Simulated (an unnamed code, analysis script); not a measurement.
# NiSi: fixed-moment calculation

NiSi, orthorhombic, space group Pnma (No. 62), a = 5.173 Å, b = 3.338 Å and c = 5.605 Å. The total spin moment was held at a series of values (the cell holds 8 atoms), computed with PBEsol in the unnamed code (a plane-wave cutoff of 420 eV and 8 × 12 × 7 k-points). The second plot shows the slope dE/dM, which is the magnetic field needed to hold each moment (1 meV/μB is 17.3 T). Energies count from the state without a moment.

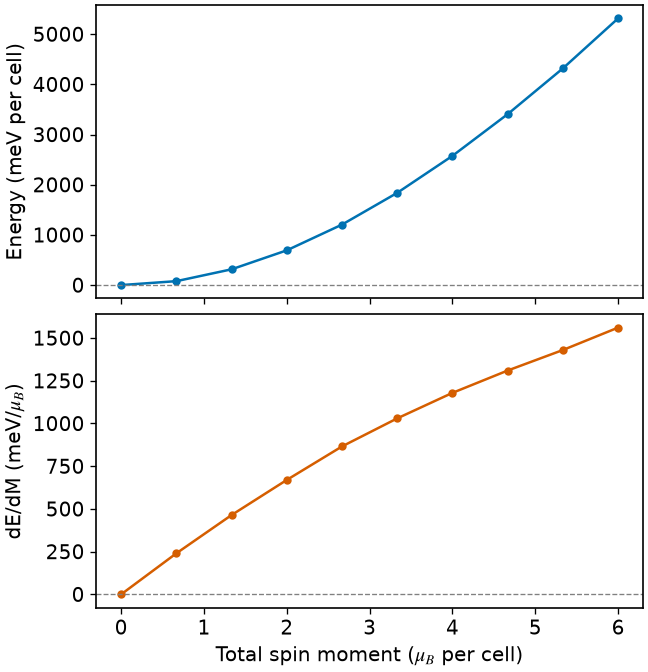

Any uniform moment costs energy: at this level the crystal isn't a ferromagnet. A moment of 0.67 μB per cell costs 78 meV and takes a field of about 4100 T to hold. Only uniform moments are compared here; antiferromagnetic orders would need separate runs.

Wall times in the study that this comes from, which may hold more runs than are used here (unnamed code, SCF, SiNi, 8 atoms, k-mesh 8×12×7, cutoff 420 eV), on shared hosts:

| level | hardware | runs | wall time |
| --- | --- | --- | --- |
| PBEsol, spin-polarised | 4 threads of Arm Neoverse V1 | 1 | 39 s |
| PBEsol | 1 thread of Arm Neoverse V1 | 2 | 49 to 52 s each |
| PBEsol, spin-polarised | 1 thread of Arm Neoverse V1 | 13 | 1.8 to 7.6 min each |
